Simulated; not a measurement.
## CdPd: single-point calculation

- system: CdPd (P4/mmm, 2 atoms in the cell)
- method: DFT, PBE, PAW with the program's default frozen-core files, scalar-relativistic, spin-polarised

The structure derives from an entry of the Crystallography Open Database. It belongs to a series of runs on one base structure; here: field of 600 T on the spins, PAW files. Figures and captions count atoms from 1; the log counts them from 0 in places.

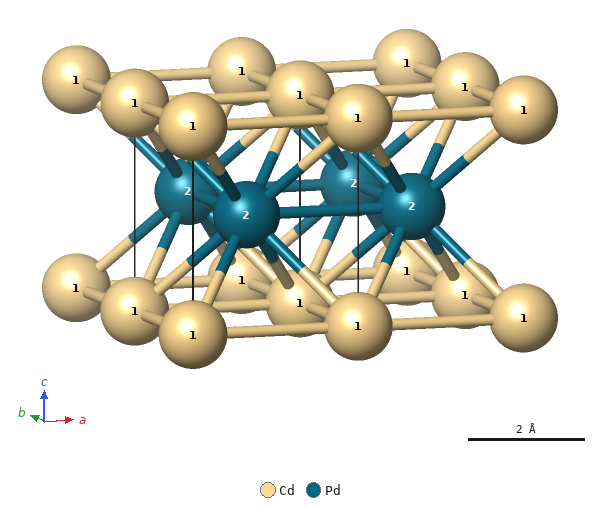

The structure (ball-and-stick view of the cell of the calculation, repeated 2 × 2 × 1, seen slightly off an axis; atoms are numbered from 1 in the order of the input).

**The input**
```yaml
crystal:
  lattice:
    - [3.0276, 0.0, 0.0]
    - [0.0, 3.0276, 0.0]
    - [0.0, 0.0, 3.631]
  atoms:
    - { symbol: Cd, position: [0.0, 0.0, 0.0] }
    - { symbol: Pd, position: [0.5, 0.5, 0.5], spin: 0.05 }
magnetization:
  spin_polarized: true
  magnetic_field: 600
kpoints:
  mp_grid: { grid: [13, 13, 11] }
scf:
  occupations: { method: fermi_dirac, width: 0.05 }
  convergence: { dr2_threshold: 1.0e-10 }
  lower_state_search: "off"
hamiltonian:
  xc: pbe
  pseudopotentials: { kind: paw }
output:
  forces: true
  stress: true
  eigenvalues: true
  write_density: true
  write_potential: true
  elf: true
  volumetric_format: npy
```

Hardware: 1 thread of Arm Neoverse V1, 24 GiB of memory available, shared host.

Run as:
```bash
dft run input.yaml --threads 1 --pin off --max-ram 3072MiB --backend cpu --events-out ev --progress --plain --runs-dir out
```

**The program's output**
```
Engine: dft, aarch64-unknown-linux-gnu
Pseudopotentials: kind: paw
Pseudopotential: Cd, paw, valence charge 20, recommended cutoff 420 eV (normal), Cd.paw
Pseudopotential: Pd, paw, valence charge 18, recommended cutoff 420 eV (normal), Pd.paw
Functional definition: PBE
  parameter kappa = 0.804
  parameter beta = 0.06672455060314922
  exchange = pbe_x(kappa = kappa, mu = beta*pi^2/3)
  correlation = pbe_c(beta = beta)
Crystal: 2 atoms, lattice volume = 33.283 Å³
Basis set: ecut = 420 eV, 621 PW (Γ), exchange–correlation on 48×48×50 points (8 copies of the dense FFT grid, shifted against one another)
Bands: 24, of which v1, the nominal top of the filled ones, is band 19 counted from 1 (18 counted from 0)
Symmetry: 16 space group operations
Space group: P4/mmm (ITA 123), of the structure as read, at distance tolerance 3.2e-5 Å
Magnetic group: BNS 123.339 (UNI 999), of the structure as read, at distance tolerance 3.2e-5 Å
k-points: 168 of 1859
Non-local potential: Cd, projectors of the file, l = 0: 3, l = 1: 2, l = 2: 2, l = 3: 1
Non-local potential: Pd, projectors of the file, l = 0: 2, l = 1: 2, l = 2: 2, l = 3: 1
PAW form: soft (Blöchl's): semilocal exchange-correlation on the pseudo side does not see the compensation charge
PAW one-centre angular grid: Cd, 590 points (default); XC on 64 Gauss nodes
PAW one-centre angular grid: Pd, 590 points (default); XC on 64 Gauss nodes
Initial density: superposition of atomic densities (chi_scale 0.1, normalization cell)
Starting moments: Σ|m| = 0.05 μB on 1 of 2 sites
Magnetic field: 600 T along the axis of the moments, on the spin alone (34.7303 meV per μB along it)
Initial wavefunctions: pseudopotential atomic-orbital guess
Functional: x = pbe(κ = 0.804, μ = 0.2195149727645171), c = pbe(β = 0.06672455060314922)
SCF iter   1: F=—  HF=-15229.272499 eV  |F-HF|=—  |Δ(HF+E_count)|=         —  Δρ=6.15e-2 (↑6.15e-2 ↓5.91e-2)  dr2=5.98e0  dr2_m=5.58e-4  M=0.028 μB ∫|m|=0.028 μB  β_m=0.30  ethr=3.10e-3  ⟨swp⟩=5.3  Hψ=32031  notcnv=0
preconditioner: auto → Kerker (q_TF=auto, 2.789 Å⁻¹)  [metal: Δε(μ)=0.010 eV  Ē_g=12.825 eV  σ=0.050 eV  W_gap=0.05  n_scr=14 (ndim 8)  ℏωp=30.2 eV  f_vac=0.000  D(μ)=0.61/eV (n_scr^D=2)]
spin=Collinear: Kerker preconditioning applied to the charge; magnetization (m = ρ↑ − ρ↓) channel mixes plain (no charge-response kernel on spin).
SCF iter   2: F=—  HF=-15228.351319 eV  |F-HF|=—  |Δ(HF+E_count)|=   9.21e-1  Δρ=2.88e-2 (↑2.88e-2 ↓2.68e-2)  dr2=1.24e0  dr2_m=5.03e-4  M=0.021 μB ∫|m|=0.021 μB  β_m=0.30  ethr=3.10e-3  ⟨swp⟩=2.0  Hψ=13596  notcnv=0  defer=161
SCF iter   3: F=—  HF=-15228.113747 eV  |F-HF|=—  |Δ(HF+E_count)|=   2.38e-1  Δρ=1.13e-2 (↑1.11e-2 ↓1.13e-2)  dr2=9.83e-2  dr2_m=3.64e-4  M=0.018 μB ∫|m|=0.018 μB  β_m=0.30  ethr=3.10e-3  ⟨swp⟩=2.0  Hψ=11543  notcnv=0  defer=168
SCF iter   4: F=—  HF=-15228.106990 eV  |F-HF|=—  |Δ(HF+E_count)|=   6.76e-3  Δρ=3.66e-3 (↑3.00e-3 ↓3.66e-3)  dr2=8.74e-3  dr2_m=2.15e-4  M=0.016 μB ∫|m|=0.016 μB  β_m=0.30  ethr=2.59e-4  ⟨swp⟩=2.0  Hψ=15841  notcnv=0  defer=172
SCF iter   5: F=—  HF=-15228.106612 eV  |F-HF|=—  |Δ(HF+E_count)|=   3.78e-4  Δρ=2.13e-3 (↑2.10e-3 ↓2.13e-3)  dr2=2.97e-3  dr2_m=1.20e-4  M=0.016 μB ∫|m|=0.016 μB  β_m=0.30  ethr=2.30e-5  ⟨swp⟩=1.0  Hψ=8134  notcnv=0  defer=172
SCF iter   6: F=—  HF=-15228.106838 eV  |F-HF|=—  |Δ(HF+E_count)|=   2.26e-4  Δρ=8.61e-4 (↑8.61e-4 ↓6.44e-4)  dr2=3.55e-4  dr2_m=6.68e-5  M=0.016 μB ∫|m|=0.016 μB  β_m=0.30  ethr=7.82e-6  ⟨swp⟩=2.0  Hψ=11628  notcnv=0  defer=172
SCF iter   7: F=—  HF=-15228.106860 eV  |F-HF|=—  |Δ(HF+E_count)|=   2.22e-5  Δρ=4.77e-4 (↑3.38e-4 ↓4.77e-4)  dr2=6.89e-5  dr2_m=3.77e-5  M=0.016 μB ∫|m|=0.016 μB  β_m=0.30  ethr=9.34e-7  ⟨swp⟩=2.0  Hψ=12616  notcnv=0  defer=172
Mixer restart at iter 7: flushing history
spin-set hold released at iteration 7 (site moments contracting): the magnetisation degrees of freedom join the quasi-Newton model from the next iteration; the mixer history was flushed
SCF iter   8: F=—  HF=-15228.106857 eV  |F-HF|=—  |Δ(HF+E_count)|=   2.85e-6  Δρ=3.18e-4 (↑2.98e-4 ↓3.18e-4)  dr2=3.41e-5  dr2_m=2.13e-5  M=0.016 μB ∫|m|=0.016 μB  β_m=0.65  ethr=1.81e-7  ⟨swp⟩=1.0  Hψ=7978  notcnv=0  defer=172
SCF iter   9: F=—  HF=-15228.106867 eV  |F-HF|=—  |Δ(HF+E_count)|=   9.94e-6  Δρ=9.32e-5 (↑5.27e-5 ↓9.32e-5)  dr2=7.74e-6  dr2_m=7.26e-7  M=0.016 μB ∫|m|=0.016 μB  β_m=0.68  ethr=8.99e-8  ⟨swp⟩=1.5  Hψ=9000  notcnv=0  defer=172
SCF iter  10: F=—  HF=-15228.106864 eV  |F-HF|=—  |Δ(HF+E_count)|=   2.85e-6  Δρ=2.29e-5 (↑2.29e-5 ↓2.09e-5)  dr2=1.26e-6  dr2_m=9.42e-9  M=0.016 μB ∫|m|=0.016 μB  β_m=0.84  ethr=2.04e-8  ⟨swp⟩=1.5  Hψ=8505  notcnv=0  defer=172
SCF iter  11: F=—  HF=-15228.106862 eV  |F-HF|=—  |Δ(HF+E_count)|=   2.24e-6  Δρ=8.21e-6 (↑7.98e-6 ↓8.21e-6)  dr2=6.50e-8  dr2_m=4.63e-9  M=0.016 μB ∫|m|=0.016 μB  β_m=0.85  ethr=3.31e-9  ⟨swp⟩=2.3  Hψ=10642  notcnv=0  defer=172
SCF iter  12: F=—  HF=-15228.106862 eV  |F-HF|=—  |Δ(HF+E_count)|=   1.57e-8  Δρ=3.52e-6 (↑1.59e-6 ↓3.52e-6)  dr2=9.76e-9  dr2_m=4.91e-10  M=0.016 μB ∫|m|=0.016 μB  β_m=0.92  ethr=1.71e-10  ⟨swp⟩=2.0  Hψ=12516  notcnv=0  defer=172
SCF iter  13: F=—  HF=-15228.106862 eV  |F-HF|=—  |Δ(HF+E_count)|=  8.00e-10  Δρ=5.40e-7 (↑5.10e-7 ↓5.40e-7)  dr2=3.82e-10  dr2_m=2.76e-12  M=0.016 μB ∫|m|=0.016 μB  β_m=0.96  ethr=2.57e-11  ⟨swp⟩=2.0  Hψ=9748  notcnv=0  defer=172
iter 14 did not close the SCF: its close was put off for a magnetic moment that had not settled (scf_convergence_deferred on its scf_iter line)
SCF iter  14: F=-15228.106862 eV  HF=-15228.106862 eV  |F-HF|=5.46e-12  |Δ(HF+E_count)|=  1.64e-11  Δρ=1.23e-7 (↑1.23e-7 ↓1.22e-7)  dr2=2.39e-11  dr2_m=1.28e-13  M=0.016 μB ∫|m|=0.016 μB  β_m=0.98  ethr=1.00e-12  ⟨swp⟩=7.4  Hψ=33950  notcnv=0
SCF iter  15: F=-15228.106862 eV  HF=-15228.106862 eV  |F-HF|=3.64e-12  |Δ(HF+E_count)|=  3.64e-12  Δρ=2.93e-8 (↑2.28e-8 ↓2.93e-8)  dr2=6.21e-13  dr2_m=5.33e-14  M=0.016 μB ∫|m|=0.016 μB  ethr=1.00e-12  ⟨swp⟩=3.1  Hψ=27447  notcnv=0
SCF 1 converged in 15 iterations: F = -15228.106862 eV  dr2 = 6.21e-13
  greatest PAW one-centre occupation: 1.000 electrons in one spin orbital (limit 2), on the Cd atom at site 0 (counted from 0), in its partial waves of l = 0
```

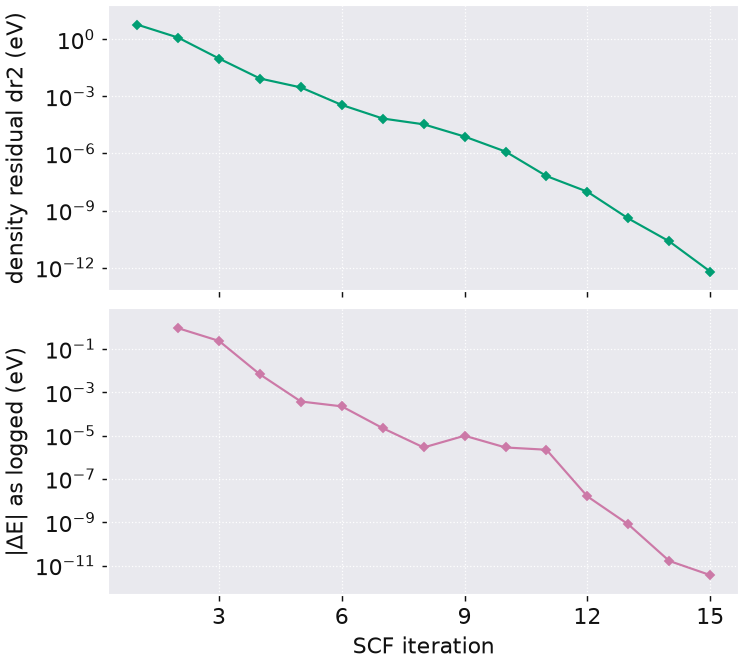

Convergence of the self-consistent field: density residual dr2 and size of the energy change against the SCF iteration. The residual falls at every step.

```
SCF converged after 15 iterations
Magnetization: 0.0157 μB (19.0079 up, 18.9921 down)
Absolute magnetization: 0.0157 μB (∫|ρ↑−ρ↓|, with the PAW one-centre terms)
Spin contamination: 0.0000 ħ² per cell (⟨S²⟩ above its minimum at these occupations)
Per-site moments (μB) at R_I (Å): [(0.002595986274281396, 1.1578854521935935), (0.007560109726327794, 1.1578854521935935)]
Free energy (F): -15228.106862 eV
Harris-Foulkes:  -15228.106862 eV  (|F-HF|=3.64e-12)
Internal energy: -15228.103318 eV  (E = F + TS)
E sigma→0 (E₀):  -15228.105090 eV
Entropy (-TS):   -0.003543 eV (-1.772 meV/atom)
Fermi energy:    18.514282 eV
--- Per-component energies (eV) ---
  E_band       = -475.656372
  E_kinetic    = 1021.484961
  E_local      = -4418.032685  (includes V_loc(G=0)·N_el)
  E_nonlocal   = 250.008380
  E_hartree    = 1987.478920
  E_xc         = -347.075352
  E_vxc        = -435.550883  (∫ρ·V_xc dr)
  E_paw        = -7832.951555  (= ΣΔE_a)
  E_vpaw       = -868.523625  (= ΣTr[D̂ρ^β])
  E_aug_tail   = 0.000218  (compensation charges beyond the density's cutoff)
  E_zeeman     = -0.000546  (= −μ_B·B·M)
  E_ewald      = -5889.015659
  E_smearing   = -0.003543  (= −TS)
  E_closure    = 0.000000  (closes the sum)
  Σ components = -15228.106862   (vs F -15228.106862, Δ=0.00e0)
--- Forces (eV/Å), atoms counted from 1 ---
  atom   1  Cd    -0.00000000    -0.00000000     0.00000000
  atom   2  Pd     0.00000000     0.00000000     0.00000000
  max |Σ_I F_I| component: 2.76e-30 eV/Å
--- Stress (GPa, compression-positive) ---
        5.914956       0.000000       0.000000
        0.000000       5.914956       0.000000
        0.000000       0.000000       6.697159
  P = ⅓ Tr σ = 6.1757 GPa (61.757 kbar)
--- Band table (eV; the first three rows and the last of 336) ---
  k-point 0 ↑: bands = ["-84.1201", "-65.8239", "-45.1754", "-45.1754", "-45.1487", "-31.6012", "-31.5274", "-31.5274", "9.0149", "9.1819", "9.8282", "10.0618", "10.0618", "10.3054", "14.8887", "15.2696", "16.6887", "16.6887", "16.9586", "21.5604", "26.5726", "26.5726", "27.7246", "33.1010"]
  k-point 1 ↑: bands = ["-84.1201", "-65.8239", "-45.1754", "-45.1754", "-45.1488", "-31.6019", "-31.5274", "-31.5274", "9.0255", "9.2063", "9.9465", "10.0643", "10.0643", "10.3090", "14.8681", "15.2461", "16.6292", "16.6292", "16.9502", "20.9130", "26.7862", "26.7862", "28.5382", "32.9655"]
  k-point 2 ↑: bands = ["-84.1201", "-65.8239", "-45.1753", "-45.1753", "-45.1492", "-31.6040", "-31.5274", "-31.5274", "9.0542", "9.2725", "10.0713", "10.0713", "10.2982", "10.3189", "14.8125", "15.1580", "16.4754", "16.4754", "16.9277", "19.5737", "27.3996", "27.3996", "30.3673", "32.6870"]
  k-point 167 ↓: bands = ["-84.0469", "-65.7399", "-45.1318", "-45.1317", "-45.0759", "-31.5223", "-31.5223", "-31.5212", "9.3349", "9.6110", "9.6199", "10.4909", "10.7863", "14.1938", "14.4090", "14.4846", "16.8386", "17.5791", "22.1851", "23.1125", "23.5793", "23.9849", "24.9190", "25.4070"]
```

**File v_z.tsv**
```
# z_ang	v_es[eV]	v_tot_up[eV]	v_tot_dn[eV]
# format = dft-planar-average/11
# xc	pbe
# density_cutoff_ev	1680
# datasets	Cd=:simpson_from_first_knot:soft	Pd=:simpson_from_first_knot:soft
# lattice	3.027600000	0.000000000	0.000000000
# lattice	0.000000000	3.027600000	0.000000000
# lattice	0.000000000	0.000000000	3.631000000
# sites	2
# site	48	0.000000000	0.000000000	0.000000000
# site	46	1.513800000	1.513800000	1.815500000
0.000000	9.882477e0	-3.470718e0	-3.463480e0
0.145240	1.015143e1	-3.047037e0	-3.039705e0
0.290480	1.088327e1	-1.896654e0	-1.889041e0
0.435720	1.192350e1	-2.849100e-1	-2.769176e-1
0.580960	1.312701e1	1.529059e0	1.537350e0
0.726200	1.434456e1	3.259427e0	3.267895e0
0.871440	1.517750e1	4.325014e0	4.333416e0
1.016680	1.489455e1	3.863814e0	3.871595e0
1.161920	1.337272e1	1.818907e0	1.825622e0
1.307160	1.125088e1	-9.611938e-1	-9.556388e-1
1.452400	9.038810e0	-3.766473e0	-3.761947e0
1.597640	7.112115e0	-6.120647e0	-6.116692e0
1.742880	5.958300e0	-7.498731e0	-7.494913e0
1.888120	5.958300e0	-7.498731e0	-7.494913e0
2.033360	7.112115e0	-6.120647e0	-6.116692e0
2.178600	9.038810e0	-3.766473e0	-3.761947e0
2.323840	1.125088e1	-9.611938e-1	-9.556388e-1
2.469080	1.337272e1	1.818907e0	1.825622e0
2.614320	1.489455e1	3.863814e0	3.871595e0
2.759560	1.517750e1	4.325014e0	4.333416e0
2.904800	1.434456e1	3.259427e0	3.267895e0
3.050040	1.312701e1	1.529059e0	1.537350e0
3.195280	1.192350e1	-2.849100e-1	-2.769176e-1
3.340520	1.088327e1	-1.896654e0	-1.889041e0
3.485760	1.015143e1	-3.047037e0	-3.039705e0
```

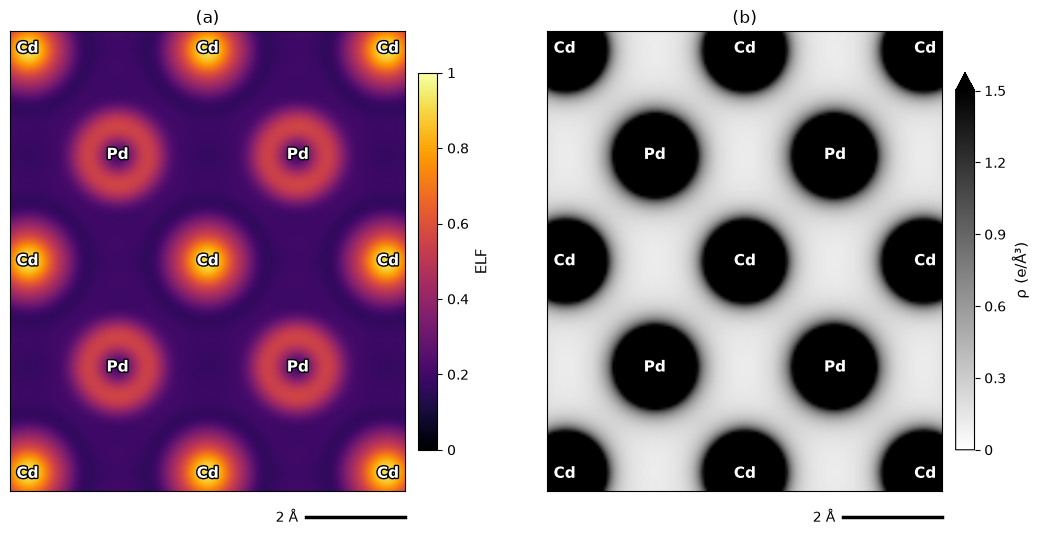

(a) ELF; (b) valence electron density on the (11̄0) plane of the conventional cell. Atoms in the plane: Cd and Pd. Cd–Pd (2.81 Å): ρ is about 0.26 e/Å³ halfway; the ELF is about 0.20 at the midpoint; no localised pair between them. Away from the nuclei the density in this plane falls to 0.12 e/Å³ at its lowest. The strong features right at Cd and Pd lie inside the PAW spheres (semicore, d or f shells) and say nothing about bonding. The fields are those of the smooth PAW valence density.

**Summary**

```tsv
quantity	value
outcome	converged
space group (tolerance 0.01 Å)	P4/mmm (123)
electrons treated	38
free energy	−15228.1069 eV
Fermi energy	18.514 eV
net moment of the cell	0.02 μB
integrated absolute moment	0.02 μB
pressure	6.18 GPa
largest force (length of the vector)	under 0.001 eV/Å
wall time	25 s
peak memory	0.45 GiB
```

**Remarks**

The cell is under a pressure of 6.2 GPa at this level, so it is not at its equilibrium volume.
